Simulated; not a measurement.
# SiN+ (triplet): wB97M-V, B2PLYP over a scan of the distance Si1–N2, 6-31G

Aim: run SiN+ (triplet) with these functionals over a scan of the distance Si1–N2, and hold them against the top wave-function level at the same points.

Program: an electronic-structure code, Gaussian basis. Level of theory: 6-31G, all electrons in the functionals, frozen cores in the correlation of double hybrids and RPA. These are calculated values, not measurements.

Plan: wB97M-V, B2PLYP, at 1.417 Å; 1.636 Å; 1.785 Å; 2.006 Å; 2.177 Å; 2.506 Å; 2.851 Å; 3.251 Å; 3.979 Å; 4.918 Å; 6.183 Å.

19 further runs of the same task are left out: 4 for a known fault of the program, 13 that didn't finish, 2 set aside as unsound or not needed. Runs told in other sessions of the task aren't counted.

### 1 What is computed

The geometry derives from a PBE0/def2-TZVP stationary point (not a proven minimum). One bond is set to the value named and the two fragments are kept rigid.

2 atoms, charge 1, spin multiplicity 3.

Atoms are counted from 1 here; the program's logs count them from 0.

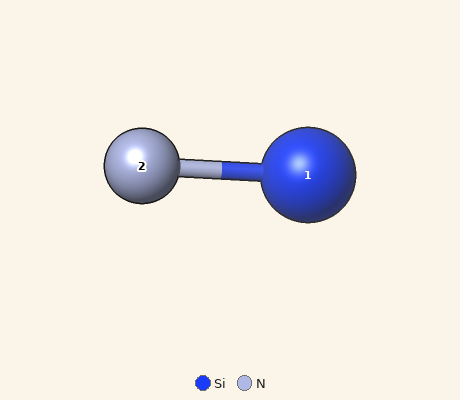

The structure; silicon blue, nitrogen light blue; atoms are numbered from 1 in the order of the file.

No dispersion term is added; wB97M-V holds VV10 nonlocal correlation.

The geometry shown and the zero of energy belong to the point 1.785 Å. The yardstick, FCI, and other wave-function levels (R restricted, U unrestricted, valence and pair active spaces) come from earlier runs.

### 2 wB97M-V, 1.417 Å

Input file in.yaml:

```yaml
crystal:
  periodic: [false, false, false]
  atoms:
    - {symbol: Si, position_ang: [0.000000, 0.000000, 0.000000]}
    - {symbol: N, position_ang: [0.000000, 0.000000, 1.417000]}
basis:
  gaussian: {orbitals: 6-31G}
total_charge: 1
magnetization: {spin_polarized: true, initial_magnetization: 2}
hamiltonian: {xc: {name: wB97M-V}}
output: {forces: true, orbitals: {seedname: orbitals}}
```

On the command line:

```bash
dft run in.yaml --threads 1 --pin off --events-out ev --progress --plain --max-ram 2393MiB
```

What it wrote, shortened:

```text
Functional definition: wB97M-V
  name "wB97M-V"
  cite "Mardirossian & Head-Gordon, J. Chem. Phys. 144, 214110 (2016) doi:10.1063/1.4952647"
  cite "Becke, J. Chem. Phys. 107, 8554 (1997) doi:10.1063/1.475007"
  cite "Vydrov & Van Voorhis, J. Chem. Phys. 133, 244103 (2010) doi:10.1063/1.3521275"
  # Of w^i u^j: cxij and so on, Table III.
[...]
  gx(w, u) = 1 - cx + cx01*u + cx10*w
  gss(w, u) = css00 + css04*u^4 + css10*w + css20*w^2 + css43*w^4*u^3
  gos(w, u) = cos00 + cos10*w + (cos20 + cos21*u)*w^2 + (cos60 + cos61*u)*w^6
[...]
      + integral(e_c_pw_mod_opposite_spin*gos(b97_w_opposite, b97_u_opposite)) + vv10(b, c)
275 factors; integrals over basis functions are off by at most 8.4e-5 eV
103 factors; integrals over basis functions are off by at most 2.9e-6 eV
[...]
mean field -9348.86114464 eV, -343.5643101799 hartree, gradient 3.5e-5 eV, S^2 2.010673; 2 other end points of the search recorded, 0 dependent functions left out
[...]
reference -9348.86117459 eV, -343.5643112805 hartree; 11, 9 occupied and 11, 13 virtual orbitals, 275 factors
Total energy: -9348.86117459 eV, -343.5643112805 hartree
Atom 0 at     0.000000     0.000000     0.000000 Å, force     0.000000     0.000000   -20.286579 eV/Å
Atom 1 at     0.000000     0.000000     1.417000 Å, force    -0.000000     0.000000    20.286579 eV/Å
Dipole moment:     0.000000    -0.000000    -0.450431 e Å
```

Run time: 3.5 s. Hardware: 1 thread of Arm Neoverse V1, shared host.

From the report: ⟨S²⟩ of the determinant 2.011 (pure triplet: 2.00).

### 3 wB97M-V, 1.636 Å

in.yaml, as its differences from that of step 2:

```diff
@@ -4,3 +4,3 @@
     - {symbol: Si, position_ang: [0.000000, 0.000000, 0.000000]}
-    - {symbol: N, position_ang: [0.000000, 0.000000, 1.417000]}
+    - {symbol: N, position_ang: [0.000000, 0.000000, 1.636000]}
 basis:
```

The command is unchanged.

What it wrote, shortened:

```text
Functional definition: wB97M-V
  name "wB97M-V"
  cite "Mardirossian & Head-Gordon, J. Chem. Phys. 144, 214110 (2016) doi:10.1063/1.4952647"
  cite "Becke, J. Chem. Phys. 107, 8554 (1997) doi:10.1063/1.475007"
  cite "Vydrov & Van Voorhis, J. Chem. Phys. 133, 244103 (2010) doi:10.1063/1.3521275"
  # Of w^i u^j: cxij and so on, Table III.
[...]
  gx(w, u) = 1 - cx + cx01*u + cx10*w
  gss(w, u) = css00 + css04*u^4 + css10*w + css20*w^2 + css43*w^4*u^3
  gos(w, u) = cos00 + cos10*w + (cos20 + cos21*u)*w^2 + (cos60 + cos61*u)*w^6
[...]
      + integral(e_c_pw_mod_opposite_spin*gos(b97_w_opposite, b97_u_opposite)) + vv10(b, c)
272 factors; integrals over basis functions are off by at most 1.1e-4 eV
103 factors; integrals over basis functions are off by at most 3.1e-6 eV
[...]
mean field -9351.25293525 eV, -343.6522068634 hartree, gradient 2.5e-6 eV, S^2 2.026926; 1 other end points of the search recorded, 0 dependent functions left out
[...]
reference -9351.25296477 eV, -343.6522079485 hartree; 11, 9 occupied and 11, 13 virtual orbitals, 272 factors
Total energy: -9351.25296477 eV, -343.6522079485 hartree
Atom 0 at     0.000000     0.000000     0.000000 Å, force    -0.000000    -0.000000    -4.217927 eV/Å
Atom 1 at     0.000000     0.000000     1.636000 Å, force     0.000000     0.000000     4.217927 eV/Å
Dipole moment:    -0.000000     0.000000    -0.535988 e Å
```

It took 4 s on 1 thread of Arm Neoverse V1, shared host.

From the report: ⟨S²⟩ of the determinant 2.027 (pure triplet: 2.00).

### 4 wB97M-V, 1.785 Å

Input file in.yaml:

```yaml
crystal:
  periodic: [false, false, false]
  atoms:
    - {symbol: Si, position_ang: [0.000000, 0.000000, 0.000000]}
    - {symbol: N, position_ang: [0.000000, 0.000000, 1.785400]}
basis:
  gaussian: {orbitals: 6-31G}
total_charge: 1
magnetization: {spin_polarized: true, initial_magnetization: 2}
hamiltonian: {xc: {name: wB97M-V}}
output: {orbitals: {seedname: orbitals}}
```

The command is unchanged.

What it wrote, shortened:

```text
Functional definition: wB97M-V
  name "wB97M-V"
  cite "Mardirossian & Head-Gordon, J. Chem. Phys. 144, 214110 (2016) doi:10.1063/1.4952647"
  cite "Becke, J. Chem. Phys. 107, 8554 (1997) doi:10.1063/1.475007"
  cite "Vydrov & Van Voorhis, J. Chem. Phys. 133, 244103 (2010) doi:10.1063/1.3521275"
  # Of w^i u^j: cxij and so on, Table III.
[...]
  gx(w, u) = 1 - cx + cx01*u + cx10*w
  gss(w, u) = css00 + css04*u^4 + css10*w + css20*w^2 + css43*w^4*u^3
  gos(w, u) = cos00 + cos10*w + (cos20 + cos21*u)*w^2 + (cos60 + cos61*u)*w^6
[...]
      + integral(e_c_pw_mod_opposite_spin*gos(b97_w_opposite, b97_u_opposite)) + vv10(b, c)
272 factors; integrals over basis functions are off by at most 1.2e-4 eV
103 factors; integrals over basis functions are off by at most 3.3e-6 eV
[...]
mean field -9351.71156391 eV, -343.6690611559 hartree, gradient 3.9e-6 eV, S^2 2.005112; 2 other end points of the search recorded, 0 dependent functions left out
reference -9351.71159270 eV, -343.6690622141 hartree; 11, 9 occupied and 11, 13 virtual orbitals, 272 factors
Total energy: -9351.71159270 eV, -343.6690622141 hartree
```

Wall time 7 s (1 thread of Arm Neoverse V1, shared host).

From the report: ⟨S²⟩ of the determinant 2.005 (pure triplet: 2.00).

### 5 wB97M-V, 2.006 Å

in.yaml, as its differences from that of step 4:

```diff
@@ -4,3 +4,3 @@
     - {symbol: Si, position_ang: [0.000000, 0.000000, 0.000000]}
-    - {symbol: N, position_ang: [0.000000, 0.000000, 1.785400]}
+    - {symbol: N, position_ang: [0.000000, 0.000000, 2.006000]}
 basis:
```

Same command.

What it wrote, shortened:

```text
Functional definition: wB97M-V
  name "wB97M-V"
  cite "Mardirossian & Head-Gordon, J. Chem. Phys. 144, 214110 (2016) doi:10.1063/1.4952647"
  cite "Becke, J. Chem. Phys. 107, 8554 (1997) doi:10.1063/1.475007"
  cite "Vydrov & Van Voorhis, J. Chem. Phys. 133, 244103 (2010) doi:10.1063/1.3521275"
  # Of w^i u^j: cxij and so on, Table III.
[...]
  gx(w, u) = 1 - cx + cx01*u + cx10*w
  gss(w, u) = css00 + css04*u^4 + css10*w + css20*w^2 + css43*w^4*u^3
  gos(w, u) = cos00 + cos10*w + (cos20 + cos21*u)*w^2 + (cos60 + cos61*u)*w^6
[...]
      + integral(e_c_pw_mod_opposite_spin*gos(b97_w_opposite, b97_u_opposite)) + vv10(b, c)
272 factors; integrals over basis functions are off by at most 1.3e-4 eV
103 factors; integrals over basis functions are off by at most 3.9e-6 eV
[...]
mean field -9351.78778800 eV, -343.6718623397 hartree, gradient 1.6e-5 eV, S^2 2.016739; 2 other end points of the search recorded, 0 dependent functions left out
reference -9351.78781697 eV, -343.6718634041 hartree; 11, 9 occupied and 11, 13 virtual orbitals, 272 factors
Total energy: -9351.78781697 eV, -343.6718634041 hartree
```

Run time: 5.5 s. Hardware: 1 thread of Arm Neoverse V1, shared host.

From the report: ⟨S²⟩ of the determinant 2.017 (pure triplet: 2.00).

From 1.785 Å: -1.8 kcal/mol.

### 6 wB97M-V, 2.177 Å

Input file in.yaml:

```yaml
crystal:
  periodic: [false, false, false]
  atoms:
    - {symbol: Si, position_ang: [0.000000, 0.000000, 0.000000]}
    - {symbol: N, position_ang: [0.000000, 0.000000, 2.177000]}
basis:
  gaussian: {orbitals: 6-31G}
total_charge: 1
magnetization: {spin_polarized: true, initial_magnetization: 2}
hamiltonian: {xc: {name: wB97M-V}}
output: {forces: true, orbitals: {seedname: orbitals}}
```

The command is unchanged.

What it wrote, shortened:

```text
Functional definition: wB97M-V
  name "wB97M-V"
  cite "Mardirossian & Head-Gordon, J. Chem. Phys. 144, 214110 (2016) doi:10.1063/1.4952647"
  cite "Becke, J. Chem. Phys. 107, 8554 (1997) doi:10.1063/1.475007"
  cite "Vydrov & Van Voorhis, J. Chem. Phys. 133, 244103 (2010) doi:10.1063/1.3521275"
  # Of w^i u^j: cxij and so on, Table III.
[...]
  gx(w, u) = 1 - cx + cx01*u + cx10*w
  gss(w, u) = css00 + css04*u^4 + css10*w + css20*w^2 + css43*w^4*u^3
  gos(w, u) = cos00 + cos10*w + (cos20 + cos21*u)*w^2 + (cos60 + cos61*u)*w^6
[...]
      + integral(e_c_pw_mod_opposite_spin*gos(b97_w_opposite, b97_u_opposite)) + vv10(b, c)
272 factors; integrals over basis functions are off by at most 1.6e-4 eV
103 factors; integrals over basis functions are off by at most 3.0e-6 eV
[...]
mean field -9351.47203391 eV, -343.6602585910 hartree, gradient 2.3e-5 eV, S^2 2.055870; 2 other end points of the search recorded, 0 dependent functions left out
[...]
reference -9351.47206335 eV, -343.6602596726 hartree; 11, 9 occupied and 11, 13 virtual orbitals, 272 factors
Total energy: -9351.47206335 eV, -343.6602596726 hartree
Atom 0 at     0.000000     0.000000     0.000000 Å, force    -0.000000    -0.000000     2.214263 eV/Å
Atom 1 at     0.000000     0.000000     2.177000 Å, force     0.000000     0.000000    -2.214263 eV/Å
Dipole moment:    -0.000000    -0.000000    -0.774772 e Å
```

Run time: 6 s. Hardware: 1 thread of Arm Neoverse V1, shared host.

From the report: ⟨S²⟩ of the determinant 2.056 (pure triplet: 2.00).

From 1.785 Å: +5.5 kcal/mol.

### 7 wB97M-V, 2.506 Å

Input file in.yaml:

```yaml
crystal:
  periodic: [false, false, false]
  atoms:
    - {symbol: Si, position_ang: [0.000000, 0.000000, 0.000000]}
    - {symbol: N, position_ang: [0.000000, 0.000000, 2.506000]}
basis:
  gaussian: {orbitals: 6-31G}
total_charge: 1
magnetization: {spin_polarized: true, initial_magnetization: 2}
hamiltonian: {xc: {name: wB97M-V}}
output: {orbitals: {seedname: orbitals}}
```

Same command.

What it wrote, shortened:

```text
Functional definition: wB97M-V
  name "wB97M-V"
  cite "Mardirossian & Head-Gordon, J. Chem. Phys. 144, 214110 (2016) doi:10.1063/1.4952647"
  cite "Becke, J. Chem. Phys. 107, 8554 (1997) doi:10.1063/1.475007"
  cite "Vydrov & Van Voorhis, J. Chem. Phys. 133, 244103 (2010) doi:10.1063/1.3521275"
  # Of w^i u^j: cxij and so on, Table III.
[...]
  gx(w, u) = 1 - cx + cx01*u + cx10*w
  gss(w, u) = css00 + css04*u^4 + css10*w + css20*w^2 + css43*w^4*u^3
  gos(w, u) = cos00 + cos10*w + (cos20 + cos21*u)*w^2 + (cos60 + cos61*u)*w^6
[...]
      + integral(e_c_pw_mod_opposite_spin*gos(b97_w_opposite, b97_u_opposite)) + vv10(b, c)
272 factors; integrals over basis functions are off by at most 1.6e-4 eV
103 factors; integrals over basis functions are off by at most 3.0e-6 eV
[...]
mean field -9350.82144872 eV, -343.6363500259 hartree, gradient 7.5e-6 eV, S^2 2.406529; 2 other end points of the search recorded, 0 dependent functions left out
reference -9350.82147920 eV, -343.6363511460 hartree; 11, 9 occupied and 11, 13 virtual orbitals, 272 factors
Total energy: -9350.82147920 eV, -343.6363511460 hartree
```

Run time: 6 s. Hardware: 1 thread of Arm Neoverse V1, shared host.

From the report: ⟨S²⟩ of the determinant 2.407 (pure triplet: 2.00).

From 1.785 Å: +20.5 kcal/mol.

### 8 wB97M-V, 2.851 Å

in.yaml, as its differences from that of step 7:

```diff
@@ -4,3 +4,3 @@
     - {symbol: Si, position_ang: [0.000000, 0.000000, 0.000000]}
-    - {symbol: N, position_ang: [0.000000, 0.000000, 2.506000]}
+    - {symbol: N, position_ang: [0.000000, 0.000000, 2.851000]}
 basis:
```

The command is unchanged.

What it wrote, shortened:

```text
Functional definition: wB97M-V
  name "wB97M-V"
  cite "Mardirossian & Head-Gordon, J. Chem. Phys. 144, 214110 (2016) doi:10.1063/1.4952647"
  cite "Becke, J. Chem. Phys. 107, 8554 (1997) doi:10.1063/1.475007"
  cite "Vydrov & Van Voorhis, J. Chem. Phys. 133, 244103 (2010) doi:10.1063/1.3521275"
  # Of w^i u^j: cxij and so on, Table III.
[...]
  gx(w, u) = 1 - cx + cx01*u + cx10*w
  gss(w, u) = css00 + css04*u^4 + css10*w + css20*w^2 + css43*w^4*u^3
  gos(w, u) = cos00 + cos10*w + (cos20 + cos21*u)*w^2 + (cos60 + cos61*u)*w^6
[...]
      + integral(e_c_pw_mod_opposite_spin*gos(b97_w_opposite, b97_u_opposite)) + vv10(b, c)
272 factors; integrals over basis functions are off by at most 2.0e-4 eV
103 factors; integrals over basis functions are off by at most 3.0e-6 eV
[...]
mean field -9350.50409796 eV, -343.6246876008 hartree, gradient 7.2e-7 eV, S^2 2.748919; 3 other end points of the search recorded, 0 dependent functions left out
reference -9350.50412861 eV, -343.6246887271 hartree; 11, 9 occupied and 11, 13 virtual orbitals, 272 factors
Total energy: -9350.50412861 eV, -343.6246887271 hartree
```

Wall time 8.5 s (1 thread of Arm Neoverse V1, shared host).

From the report: ⟨S²⟩ of the determinant 2.749 (pure triplet: 2.00). The determinant of wB97M-V (⟨S²⟩ 2.75) is far from a pure spin state, so its energy mixes those of several spin states; that is harmless only where they are near-degenerate.

From 1.785 Å: +27.8 kcal/mol.

### 9 wB97M-V, 3.251 Å

Input file in.yaml:

```yaml
crystal:
  periodic: [false, false, false]
  atoms:
    - {symbol: Si, position_ang: [0.000000, 0.000000, 0.000000]}
    - {symbol: N, position_ang: [0.000000, 0.000000, 3.251000]}
basis:
  gaussian: {orbitals: 6-31G}
total_charge: 1
magnetization: {spin_polarized: true, initial_magnetization: 2}
hamiltonian: {xc: {name: wB97M-V}}
output: {forces: true, orbitals: {seedname: orbitals}}
```

The command is unchanged.

What it wrote, shortened:

```text
Functional definition: wB97M-V
  name "wB97M-V"
  cite "Mardirossian & Head-Gordon, J. Chem. Phys. 144, 214110 (2016) doi:10.1063/1.4952647"
  cite "Becke, J. Chem. Phys. 107, 8554 (1997) doi:10.1063/1.475007"
  cite "Vydrov & Van Voorhis, J. Chem. Phys. 133, 244103 (2010) doi:10.1063/1.3521275"
  # Of w^i u^j: cxij and so on, Table III.
[...]
  gx(w, u) = 1 - cx + cx01*u + cx10*w
  gss(w, u) = css00 + css04*u^4 + css10*w + css20*w^2 + css43*w^4*u^3
  gos(w, u) = cos00 + cos10*w + (cos20 + cos21*u)*w^2 + (cos60 + cos61*u)*w^6
[...]
      + integral(e_c_pw_mod_opposite_spin*gos(b97_w_opposite, b97_u_opposite)) + vv10(b, c)
272 factors; integrals over basis functions are off by at most 1.8e-4 eV
103 factors; integrals over basis functions are off by at most 3.1e-6 eV
[...]
mean field -9350.35241061 eV, -343.6191131935 hartree, gradient 9.5e-6 eV, S^2 2.933203; 6 other end points of the search recorded, 0 dependent functions left out
[...]
reference -9350.35244080 eV, -343.6191143030 hartree; 11, 9 occupied and 11, 13 virtual orbitals, 272 factors
Total energy: -9350.35244080 eV, -343.6191143030 hartree
Atom 0 at     0.000000     0.000000     0.000000 Å, force    -0.000000    -0.000000     0.248653 eV/Å
Atom 1 at     0.000000     0.000000     3.251000 Å, force     0.000000     0.000000    -0.248653 eV/Å
Dipole moment:    -0.002386    -0.004710    -0.959611 e Å
```

Run time: 15 s. Hardware: 1 thread of Arm Neoverse V1, shared host.

From the report: ⟨S²⟩ of the determinant 2.933 (pure triplet: 2.00). The determinant of wB97M-V (⟨S²⟩ 2.93) is far from a pure spin state, so its energy mixes those of several spin states; that is harmless only where they are near-degenerate.

From 1.785 Å: +31.3 kcal/mol.

### 10 wB97M-V, 3.979 Å

Input file in.yaml:

```yaml
crystal:
  periodic: [false, false, false]
  atoms:
    - {symbol: Si, position_ang: [0.000000, 0.000000, 0.000000]}
    - {symbol: N, position_ang: [0.000000, 0.000000, 3.979000]}
basis:
  gaussian: {orbitals: 6-31G}
total_charge: 1
magnetization: {spin_polarized: true, initial_magnetization: 2}
hamiltonian: {xc: {name: wB97M-V}}
output: {orbitals: {seedname: orbitals}}
```

Launched as before.

What it wrote, shortened:

```text
Functional definition: wB97M-V
  name "wB97M-V"
  cite "Mardirossian & Head-Gordon, J. Chem. Phys. 144, 214110 (2016) doi:10.1063/1.4952647"
  cite "Becke, J. Chem. Phys. 107, 8554 (1997) doi:10.1063/1.475007"
  cite "Vydrov & Van Voorhis, J. Chem. Phys. 133, 244103 (2010) doi:10.1063/1.3521275"
  # Of w^i u^j: cxij and so on, Table III.
[...]
  gx(w, u) = 1 - cx + cx01*u + cx10*w
  gss(w, u) = css00 + css04*u^4 + css10*w + css20*w^2 + css43*w^4*u^3
  gos(w, u) = cos00 + cos10*w + (cos20 + cos21*u)*w^2 + (cos60 + cos61*u)*w^6
[...]
      + integral(e_c_pw_mod_opposite_spin*gos(b97_w_opposite, b97_u_opposite)) + vv10(b, c)
272 factors; integrals over basis functions are off by at most 2.8e-4 eV
103 factors; integrals over basis functions are off by at most 3.6e-6 eV
[...]
mean field -9350.24092385 eV, -343.6150161305 hartree, gradient 4.3e-6 eV, S^2 3.001706; 4 other end points of the search recorded, 0 dependent functions left out
reference -9350.24095456 eV, -343.6150172590 hartree; 11, 9 occupied and 11, 13 virtual orbitals, 272 factors
Total energy: -9350.24095456 eV, -343.6150172590 hartree
```

Run time: 23 s. Hardware: 1 thread of Arm Neoverse V1, shared host.

From the report: ⟨S²⟩ of the determinant 3.002 (pure triplet: 2.00). The determinant of wB97M-V (⟨S²⟩ 3.00) is far from a pure spin state, so its energy mixes those of several spin states; that is harmless only where they are near-degenerate.

From 1.785 Å: +33.9 kcal/mol.

### 11 wB97M-V, 4.918 Å

Input file in.yaml:

```yaml
crystal:
  periodic: [false, false, false]
  atoms:
    - {symbol: Si, position_ang: [0.000000, 0.000000, 0.000000]}
    - {symbol: N, position_ang: [0.000000, 0.000000, 4.918000]}
basis:
  gaussian: {orbitals: 6-31G}
total_charge: 1
magnetization: {spin_polarized: true, initial_magnetization: 2}
hamiltonian: {xc: {name: wB97M-V}}
output: {forces: true, orbitals: {seedname: orbitals}}
```

The command is unchanged.

What it wrote, shortened:

```text
Functional definition: wB97M-V
  name "wB97M-V"
  cite "Mardirossian & Head-Gordon, J. Chem. Phys. 144, 214110 (2016) doi:10.1063/1.4952647"
  cite "Becke, J. Chem. Phys. 107, 8554 (1997) doi:10.1063/1.475007"
  cite "Vydrov & Van Voorhis, J. Chem. Phys. 133, 244103 (2010) doi:10.1063/1.3521275"
  # Of w^i u^j: cxij and so on, Table III.
[...]
  gx(w, u) = 1 - cx + cx01*u + cx10*w
  gss(w, u) = css00 + css04*u^4 + css10*w + css20*w^2 + css43*w^4*u^3
  gos(w, u) = cos00 + cos10*w + (cos20 + cos21*u)*w^2 + (cos60 + cos61*u)*w^6
[...]
      + integral(e_c_pw_mod_opposite_spin*gos(b97_w_opposite, b97_u_opposite)) + vv10(b, c)
272 factors; integrals over basis functions are off by at most 2.4e-4 eV
103 factors; integrals over basis functions are off by at most 3.5e-6 eV
[...]
mean field -9350.19356680 eV, -343.6132757909 hartree, gradient 3.3e-10 eV, S^2 3.001988; 4 other end points of the search recorded, 0 dependent functions left out
[...]
reference -9350.19359896 eV, -343.6132769730 hartree; 11, 9 occupied and 11, 13 virtual orbitals, 272 factors
Total energy: -9350.19359896 eV, -343.6132769730 hartree
Atom 0 at     0.000000     0.000000     0.000000 Å, force     0.000000    -0.000000     0.024552 eV/Å
Atom 1 at     0.000000     0.000000     4.918000 Å, force    -0.000000    -0.000000    -0.024552 eV/Å
Dipole moment:     0.000000     0.000000    -1.609639 e Å
```

Wall time 23 s (1 thread of Arm Neoverse V1, shared host).

From the report: ⟨S²⟩ of the determinant 3.002 (pure triplet: 2.00). The determinant of wB97M-V (⟨S²⟩ 3.00) is far from a pure spin state, so its energy mixes those of several spin states; that is harmless only where they are near-degenerate.

From 1.785 Å: +35.0 kcal/mol.

### 12 wB97M-V, 6.183 Å

in.yaml, as its differences from that of step 11:

```diff
@@ -4,3 +4,3 @@
     - {symbol: Si, position_ang: [0.000000, 0.000000, 0.000000]}
-    - {symbol: N, position_ang: [0.000000, 0.000000, 4.918000]}
+    - {symbol: N, position_ang: [0.000000, 0.000000, 6.183000]}
 basis:
```

Same command.

What it wrote, shortened:

```text
Functional definition: wB97M-V
  name "wB97M-V"
  cite "Mardirossian & Head-Gordon, J. Chem. Phys. 144, 214110 (2016) doi:10.1063/1.4952647"
  cite "Becke, J. Chem. Phys. 107, 8554 (1997) doi:10.1063/1.475007"
  cite "Vydrov & Van Voorhis, J. Chem. Phys. 133, 244103 (2010) doi:10.1063/1.3521275"
  # Of w^i u^j: cxij and so on, Table III.
[...]
  gx(w, u) = 1 - cx + cx01*u + cx10*w
  gss(w, u) = css00 + css04*u^4 + css10*w + css20*w^2 + css43*w^4*u^3
  gos(w, u) = cos00 + cos10*w + (cos20 + cos21*u)*w^2 + (cos60 + cos61*u)*w^6
[...]
      + integral(e_c_pw_mod_opposite_spin*gos(b97_w_opposite, b97_u_opposite)) + vv10(b, c)
272 factors; integrals over basis functions are off by at most 1.5e-4 eV
103 factors; integrals over basis functions are off by at most 3.6e-6 eV
[...]
mean field -9350.18095299 eV, -343.6128122423 hartree, gradient 2.4e-10 eV, S^2 3.001994; 4 other end points of the search recorded, 0 dependent functions left out
[...]
reference -9350.18098842 eV, -343.6128135440 hartree; 11, 9 occupied and 11, 13 virtual orbitals, 272 factors
Total energy: -9350.18098842 eV, -343.6128135440 hartree
Atom 0 at     0.000000     0.000000     0.000000 Å, force     0.000000     0.000000     0.002869 eV/Å
Atom 1 at     0.000000     0.000000     6.183000 Å, force    -0.000000     0.000000    -0.002869 eV/Å
Dipole moment:     0.000000    -0.000000    -2.046533 e Å
```

It took 23 s on 1 thread of Arm Neoverse V1, shared host.

From the report: ⟨S²⟩ of the determinant 3.002 (pure triplet: 2.00). The determinant of wB97M-V (⟨S²⟩ 3.00) is far from a pure spin state, so its energy mixes those of several spin states; that is harmless only where they are near-degenerate.

From 1.785 Å: +35.3 kcal/mol.

[end of part 1 of 2]
